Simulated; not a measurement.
# HfS₂: absorption of a single sheet

A sheet of HfS₂, a = 3.653 Å in the plane. Its cell was built from a single layer of TiS₂, with all Ti replaced by Hf. The response was computed with PBE, for independent particles, on a mesh of 15 × 15 × 1 k-points, with Gaussian lines of 0.17 eV full width. The curve is for a free sheet in a vacuum, with light falling on it at a right angle.

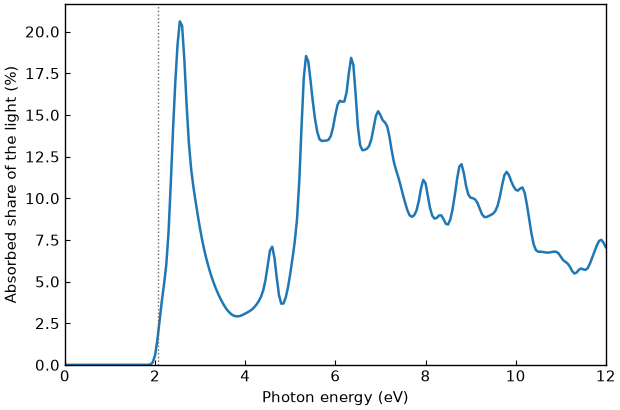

The dotted line marks the smallest vertical gap on the mesh, 2.07 eV. In the range drawn absorption is strongest at 2.5 eV, where the sheet takes up 20.6 % of the light. At 3 eV it absorbs 8.2 %.

The attraction between electron and hole, which binds excitons especially strongly in sheets, is left out. Local fields are left out too. The smallest gap of all, 1.31 eV on the mesh, is indirect; the weak absorption that sets in there needs phonons and is missing here. Two errors of the gap work against each other: PBE as a rule makes it too small, and leaving out spin–orbit coupling, which is sizeable for Hf, as a rule makes it too large.

Run time: 17 s on 4 threads of Arm Neoverse V2, shared host (SCF and optical response, PBE, HfS2, 3 atoms, k-mesh 8×8×1, cutoff 420 eV, dense mesh 15×15×1).
